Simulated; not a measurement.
**Geometry relaxation, with input and output: Ga16SiP15 (charge −1) (part 1 of 3)**

Ga16SiP15 (defect cell, 32 atoms in the cell, total charge −1), computed with DFT PBE, scalar-relativistic, plane waves, PAW, no spin polarisation.

The structure derives from a Materials Project entry. It belongs to a series of runs on one base structure; here: Si on a P site (d), charge -1, atoms relaxed at the host's cell.

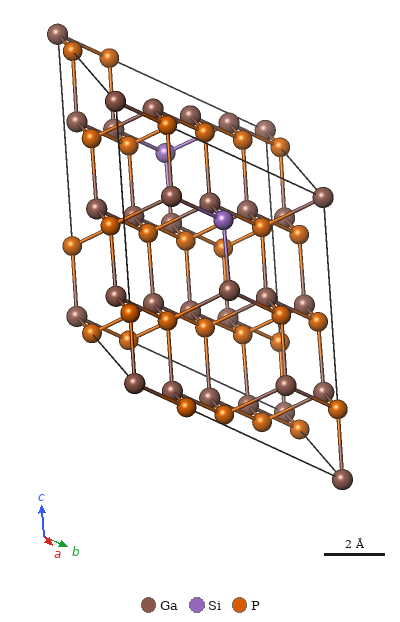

Fig. 1: The starting structure (ball-and-stick view of the cell of the calculation, seen slightly off an axis). An atom can appear more than once, as a periodic image. Near neighbours in the periodic cell (some may lie outside the picture): Ga has 3 P at 2.37 to 2.40 Å and 1 Si at 2.37 to 2.45 Å; Ga has 4 P at 2.38 to 2.39 Å; Si has 4 Ga at 2.37 to 2.45 Å; P has 4 Ga at 2.37 to 2.40 Å.

Input file
```yaml
crystal:
  lattice:
    - [-5.5051169764, 5.5051169764, -5.5051169764]
    - [5.5051169764, -5.5051169764, -5.5051169764]
    - [-5.5051169764, -5.5051169764, 5.5051169764]
  atoms:
    - { symbol: Ga, position: [-0.0018853717, 0.2457556041, 0.7470569699] }
    - { symbol: Ga, position: [0.7496428734, 0.2493032025, 0.9985457304] }
    - { symbol: Ga, position: [0.5010955779, 0.2508652032, 0.2511113269] }
    - { symbol: Ga, position: [0.2499339238, -0.0015845272, 0.7493243018] }
    - { symbol: Ga, position: [0.2484553932, 0.2492775175, 0.4996402832] }
    - { symbol: Ga, position: [0.9993170638, 0.9983119003, 0.9999040768] }
    - { symbol: Ga, position: [0.7511996458, 0.0007528588, 0.2511099723] }
    - { symbol: Ga, position: [0.498755952, 0.7496064362, 0.7493446412] }
    - { symbol: Ga, position: [0.5010380425, 0.0006782576, 0.5011062952] }
    - { symbol: Ga, position: [0.2539274226, 0.7533326079, 1.0024928098] }
    - { symbol: Ga, position: [-0.0006712161, 0.7495815555, 0.2486469283] }
    - { symbol: Ga, position: [0.7499054204, 0.4993608508, 0.7510511725] }
    - { symbol: Ga, position: [0.7496165209, 0.7481439284, 0.4996380984] }
    - { symbol: Ga, position: [0.4986613399, 0.4989567861, 0.9999038936] }
    - { symbol: Ga, position: [0.2499176264, 0.4989694285, 0.2486505456] }
    - { symbol: Ga, position: [0.0008795947, 0.5004042364, 0.5009249915] }
    - { symbol: Si, position: [-0.0036003386, 0.4955170986, 0.7475324935] }
    - { symbol: P, position: [0.7480846956, 0.4992900771, 0.0003063362] }
    - { symbol: P, position: [0.4996384629, 0.4993256801, 0.2496331918] }
    - { symbol: P, position: [0.2502480254, 0.2477979695, 0.7496497265] }
    - { symbol: P, position: [0.250353301, 0.499335443, 0.4981240615] }
    - { symbol: P, position: [-0.0003716294, 0.2477258551, 0.0003157921] }
    - { symbol: P, position: [0.7493289302, 0.2489872471, 0.2479876851] }
    - { symbol: P, position: [0.4996258101, -0.0007090451, 0.7496576784] }
    - { symbol: P, position: [0.4977946445, 0.2488857105, 0.4992572833] }
    - { symbol: P, position: [0.2505606835, 0.000995348, 0.0005322248] }
    - { symbol: P, position: [-0.000341709, -0.0007104694, 0.2496210368] }
    - { symbol: P, position: [0.7481397996, 0.7499208358, 0.7496507795] }
    - { symbol: P, position: [0.7492612105, -0.0025192655, 0.4992744763] }
    - { symbol: P, position: [0.5013277291, 0.7502001286, 0.0005364587] }
    - { symbol: P, position: [0.2504672939, 0.7501130066, 0.2511515429] }
    - { symbol: P, position: [-0.000334017, 0.7500146173, 0.4981065852] }
  host:
    lattice:
      - [0.0, 2.7525584882, 2.7525584882]
      - [2.7525584882, 0.0, 2.7525584882]
      - [2.7525584882, 2.7525584882, 0.0]
    atoms:
      - { symbol: Ga, position: [0.0, 0.0, 0.0] }
      - { symbol: P, position: [0.25, 0.25, 0.25] }
total_charge: -1
basis:
  ecutwfc: 420
  xc_grid: 2
kpoints:
  mp_grid: { grid: [2, 2, 2], shift: [0.5, 0.5, 0.5] }
hamiltonian:
  xc: pbe
scf:
  occupations: { method: gaussian, width: 0.01 }
output:
  forces: true
  stress: false
  eigenvalues: true
  charged_corrections:
    defect_position: [0.0, 0.5, 0.75]
    epsilon: [[12.8535, 0.0, 0.0], [0.0, 12.8535, 0.0], [0.0, 0.0, 12.8535]]
  write_density: true
  write_potential: true
  elf: true
  volumetric_format: npy
relax:
  adjacent_minimum: "off"
  f_tol: 0.025
  max_steps: 45
```

Launched with:
```bash
dft run input.yaml --threads 4 --pin off --max-ram 10240MiB --backend cpu --events-out ev --progress --plain --runs-dir out
```

Log
```
Engine: dft, x86_64-unknown-linux-gnu
Pseudopotentials: kind: paw
Pseudopotential: Ga, paw, valence charge 13, recommended cutoff 420 eV (normal), Ga.paw
Pseudopotential: Si, paw, valence charge 4, recommended cutoff 420 eV (normal), Si.paw
Pseudopotential: P, paw, valence charge 5, recommended cutoff 420 eV (normal), P.paw
Functional definition: PBE
  parameter kappa = 0.804
  parameter beta = 0.06672455060314922
  exchange = pbe_x(kappa = kappa, mu = beta*pi^2/3)
  correlation = pbe_c(beta = beta)
Crystal: 32 atoms, lattice volume = 667.359 Å³
Basis set: ecut = 420 eV, 13067 PW (Γ), exchange–correlation on 128×128×128 points (8 copies of the dense FFT grid, shifted against one another)
Bands: 176, of which v1, the nominal top of the filled ones, is band 144 counted from 1 (143 counted from 0)
Symmetry: 1 space group operations
Space group: P1 (ITA 1), of the structure as read, at distance tolerance 8.7e-5 Å
k-points: 4 of 8 (time reversal used)
Non-local potential: Ga, projectors of the file, l = 0: 2, l = 1: 2, l = 2: 3, l = 3: 1
Non-local potential: Si, projectors of the file, l = 0: 2, l = 1: 2, l = 2: 2
Non-local potential: P, projectors of the file, l = 0: 2, l = 1: 2, l = 2: 2
PAW form: soft (Blöchl's): semilocal exchange-correlation on the pseudo side does not see the compensation charge
PAW one-centre angular grid: Ga, 590 points (default); XC on 64 Gauss nodes
PAW one-centre angular grid: Si, 110 points (default); XC on 64 Gauss nodes
PAW one-centre angular grid: P, 110 points (default); XC on 64 Gauss nodes
Initial density: superposition of atomic densities (neutral atoms scaled as one to the charged cell's electrons: chi_scale 0, normalization atom), corrected by the library's trained network
Initial wavefunctions: pseudopotential atomic-orbital guess
Functional: x = pbe(κ = 0.804, μ = 0.2195149727645171), c = pbe(β = 0.06672455060314922)
SCF iter   1: F=—  HF=-72504.825964 eV  |F-HF|=—  |Δ(HF+E_count)|=         —  Δρ=1.20e-2  dr2=6.72e-1  ethr=1.77e-3  ⟨swp⟩=8.0  Hψ=2982  notcnv=0
preconditioner: auto → Resta (q_TF=auto, 2.372 Å⁻¹)  ε∞=4.3  [insulator: Δε(μ)=1.782 eV  Ē_g=13.434 eV  σ=0.010 eV  W_gap=1.00  n_scr=140 (ndim 8)  ℏωp=24.4 eV  f_vac=0.015  D(μ)=0.00/eV (n_scr^D=0)  ε∞_Penn≈4.3]
SCF iter   2: F=—  HF=-72504.515071 eV  |F-HF|=—  |Δ(HF+E_count)|=   3.11e-1  Δρ=3.44e-3  dr2=7.80e-2  ethr=2.33e-4  ⟨swp⟩=3.0  Hψ=1423  notcnv=0  defer=109
SCF iter   3: F=—  HF=-72504.466673 eV  |F-HF|=—  |Δ(HF+E_count)|=   4.84e-2  Δρ=1.81e-3  dr2=2.57e-2  ethr=2.71e-5  ⟨swp⟩=2.0  Hψ=1190  notcnv=0  defer=109
SCF iter   4: F=—  HF=-72504.461334 eV  |F-HF|=—  |Δ(HF+E_count)|=   5.34e-3  Δρ=6.22e-4  dr2=2.05e-3  ethr=8.91e-6  ⟨swp⟩=3.0  Hψ=1209  notcnv=0  defer=109
SCF iter   5: F=—  HF=-72504.463773 eV  |F-HF|=—  |Δ(HF+E_count)|=   2.44e-3  Δρ=1.76e-4  dr2=2.46e-4  ethr=7.13e-7  ⟨swp⟩=2.0  Hψ=1190  notcnv=0  defer=109
SCF iter   6: F=—  HF=-72504.463773 eV  |F-HF|=—  |Δ(HF+E_count)|=   1.03e-7  Δρ=6.72e-5  dr2=2.50e-5  ethr=8.54e-8  ⟨swp⟩=3.0  Hψ=937  notcnv=0  defer=109
SCF iter   7: F=-72504.463801 eV  HF=-72504.463810 eV  |F-HF|=9.78e-6  |Δ(HF+E_count)|=   3.74e-5  Δρ=3.60e-5  dr2=7.23e-6  ethr=5.43e-9  ⟨swp⟩=20.2  Hψ=7827  notcnv=0
SCF 1 converged in 7 iterations: F = -72504.463801 eV  dr2 = 7.23e-6
  greatest PAW one-centre occupation: 0.994 electrons in one spin orbital (limit 2), on the Ga atom at site 2 (counted from 0), in its partial waves of l = 2
relax step   1: F+E_penalty+E_count = -72504.46380068 eV  Δ(F+E_penalty+E_count) = +0.000e0 eV  max|allowed force component| = 5.240e-1 eV/Å  Δτ_max = 0.0000 Å  (7 SCF iters, dr2 threshold 1.56e-5 eV, accepted)
Initial density: handed on by an earlier stage of this run
Initial wavefunctions: those handed on with the density
iter 1 solved again at ethr=1.95e-6 eV; its pass at ethr=3.10e-3 eV (dr2=5.62e-3 eV) is discarded
SCF iter   1: F=—  HF=-72504.508151 eV  |F-HF|=—  |Δ(HF+E_count)|=         —  Δρ=1.18e-3  dr2=6.21e-3  ethr=1.95e-6  ⟨swp⟩=3.0  Hψ=2134  notcnv=0  defer=109
preconditioner: auto → Resta (q_TF=auto, 2.372 Å⁻¹)  ε∞=4.1  [insulator: Δε(μ)=1.862 eV  Ē_g=13.794 eV  σ=0.010 eV  W_gap=1.00  n_scr=140 (ndim 8)  ℏωp=24.4 eV  f_vac=0.009  D(μ)=0.00/eV (n_scr^D=0)  ε∞_Penn≈4.1]
SCF iter   2: F=—  HF=-72504.507469 eV  |F-HF|=—  |Δ(HF+E_count)|=   6.82e-4  Δρ=6.35e-4  dr2=1.64e-3  ethr=1.95e-6  ⟨swp⟩=2.0  Hψ=791  notcnv=0  defer=109
SCF iter   3: F=—  HF=-72504.507410 eV  |F-HF|=—  |Δ(HF+E_count)|=   5.91e-5  Δρ=1.34e-4  dr2=1.04e-4  ethr=5.69e-7  ⟨swp⟩=2.0  Hψ=931  notcnv=0  defer=109
SCF iter   4: F=-72504.507354 eV  HF=-72504.507364 eV  |F-HF|=1.01e-5  |Δ(HF+E_count)|=   4.56e-5  Δρ=4.79e-5  dr2=1.67e-5  ethr=5.96e-9  ⟨swp⟩=19.5  Hψ=7033  notcnv=0
SCF 2 converged in 4 iterations: F = -72504.507354 eV  dr2 = 1.67e-5
relax step   2: F+E_penalty+E_count = -72504.50735436 eV  Δ(F+E_penalty+E_count) = -4.355e-2 eV  max|allowed force component| = 7.840e-2 eV/Å  Δτ_max = 0.0423 Å  (4 SCF iters, dr2 threshold 1.72e-5 eV, accepted)
SCF iter   1: F=—  HF=-72504.509230 eV  |F-HF|=—  |Δ(HF+E_count)|=         —  Δρ=4.18e-4  dr2=5.81e-4  ethr=2.63e-6  ⟨swp⟩=4.0  Hψ=1356  notcnv=0  defer=109
preconditioner: auto → Resta (q_TF=auto, 2.372 Å⁻¹)  ε∞=4.1  [insulator: Δε(μ)=1.876 eV  Ē_g=13.793 eV  σ=0.010 eV  W_gap=1.00  n_scr=140 (ndim 8)  ℏωp=24.4 eV  f_vac=0.009  D(μ)=0.00/eV (n_scr^D=0)  ε∞_Penn≈4.1]
SCF iter   2: F=—  HF=-72504.509207 eV  |F-HF|=—  |Δ(HF+E_count)|=   2.30e-5  Δρ=2.21e-4  dr2=1.55e-4  ethr=2.02e-7  ⟨swp⟩=2.0  Hψ=857  notcnv=0  defer=109
SCF iter   3: F=—  HF=-72504.509227 eV  |F-HF|=—  |Δ(HF+E_count)|=   1.97e-5  Δρ=3.15e-5  dr2=6.38e-6  ethr=5.39e-8  ⟨swp⟩=2.0  Hψ=895  notcnv=0  defer=109
SCF iter   4: F=—  HF=-72504.509459 eV  |F-HF|=—  |Δ(HF+E_count)|=   2.32e-4  Δρ=1.53e-5  dr2=1.45e-6  ethr=2.21e-9  ⟨swp⟩=2.8  Hψ=1175  notcnv=0  defer=109
SCF iter   5: F=—  HF=-72504.509458 eV  |F-HF|=—  |Δ(HF+E_count)|=   4.62e-7  Δρ=4.80e-6  dr2=1.99e-7  ethr=5.02e-10  ⟨swp⟩=2.0  Hψ=1171  notcnv=0  defer=109
SCF iter   6: F=-72504.509458 eV  HF=-72504.509458 eV  |F-HF|=1.18e-8  |Δ(HF+E_count)|=   1.64e-7  Δρ=1.48e-6  dr2=2.88e-8  ethr=3.47e-11  ⟨swp⟩=16.5  Hψ=5137  notcnv=0
SCF 3 converged in 6 iterations: F = -72504.509458 eV  dr2 = 2.88e-8
  greatest PAW one-centre occupation: 0.994 electrons in one spin orbital (limit 2), on the Ga atom at site 4 (counted from 0), in its partial waves of l = 2
relax step   3: F+E_penalty+E_count = -72504.50945833 eV  Δ(F+E_penalty+E_count) = -2.104e-3 eV  max|allowed force component| = 2.324e-3 eV/Å  Δτ_max = 0.0102 Å  (6 SCF iters, accepted)
```

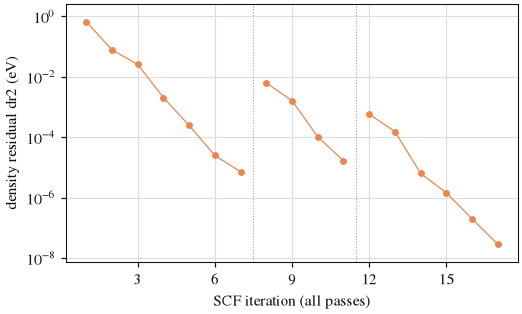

Fig. 2: Convergence of the self-consistent field: density residual dr2 against the SCF iteration. The dotted lines part the SCF passes of the relaxation: geometry steps, rejected trials and re-solves on a re-selected basis. The passes take 7, 4 and 6 iterations.

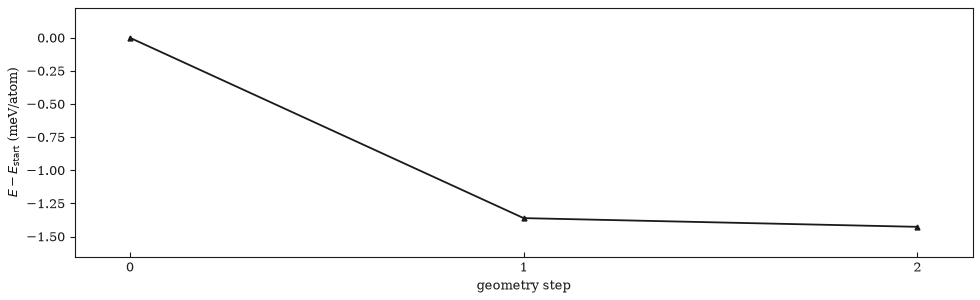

Fig. 3: Progress of the relaxation, step by step (the first geometry is step 0 here and step 1 in the log).

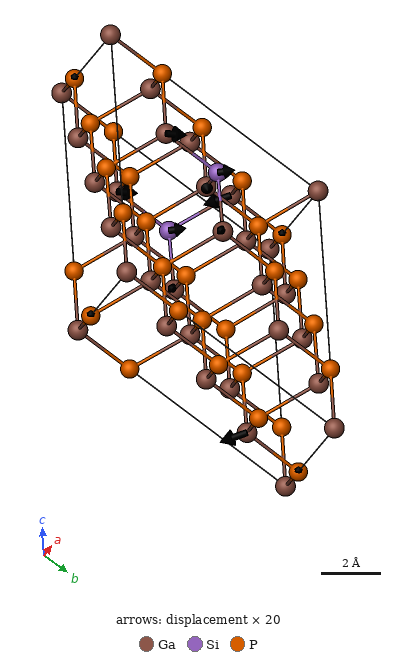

Fig. 4: The starting structure with the displacements as black arrows, magnified 20 times (ball-and-stick view of the cell of the calculation, seen at an oblique angle). The largest move is that of Ga10, 0.052 Å. Largest moves by element: Ga 0.052 Å, Si 0.032 Å, P 0.011 Å. The lattice vectors keep their values. Among the contacts that change: Ga10–Si17 2.448 → 2.369 Å, Ga1–P29 2.368 → 2.393 Å, Ga1–Si17 2.386 → 2.369 Å, Ga10–P26 2.379 → 2.394 Å. Among the angles that change: Si17–Ga10–P31 108.2° → 110.2°. Over 2 geometry steps the energy falls by 1.4 meV per atom. The largest force component goes from 0.52 to 0.0023 eV/Å. (Atoms are counted from 1 in the order of the input.)

```
SCF converged after 6 iterations
Free energy (F): -72504.509458 eV
Harris-Foulkes:  -72504.509458 eV  (|F-HF|=1.18e-8)
Internal energy: -72504.509458 eV  (E = F + TS)
E sigma→0 (E₀):  -72504.509458 eV
Fermi energy:    7.430468 eV
--- Per-component energies (eV) ---
  E_band       = -1009.928191
  E_kinetic    = 2950.942734
  E_local      = -35521.313672  (includes V_loc(G=0)·N_el)
  E_nonlocal   = 7332.553947
  E_hartree    = 16409.198584
  E_xc         = -2090.331574
  E_vxc        = -1895.507243  (∫ρ·V_xc dr)
  E_paw        = -40875.119629  (= ΣΔE_a)
  E_vpaw       = -6695.000552  (= ΣTr[D̂ρ^β])
  E_aug_tail   = -0.001400  (compensation charges beyond the density's cutoff)
  E_ewald      = -20710.438449
  E_smearing   = -0.000000  (= −TS)
  E_closure    = 0.000000  (closes the sum)
  E_deformation_potential = -13.081637  (in the stress; not in F)
  Σ components = -72504.509458   (vs F -72504.509458, Δ=0.00e0)
```

The PBE relaxation behind this (32 atoms in its input) took 98 s of wall time on 4 threads of Intel Xeon Platinum 8259CL (Skylake/Cascade Lake), with a peak memory of 2.4 GiB. The machine was shared with other jobs. The program was a development build.
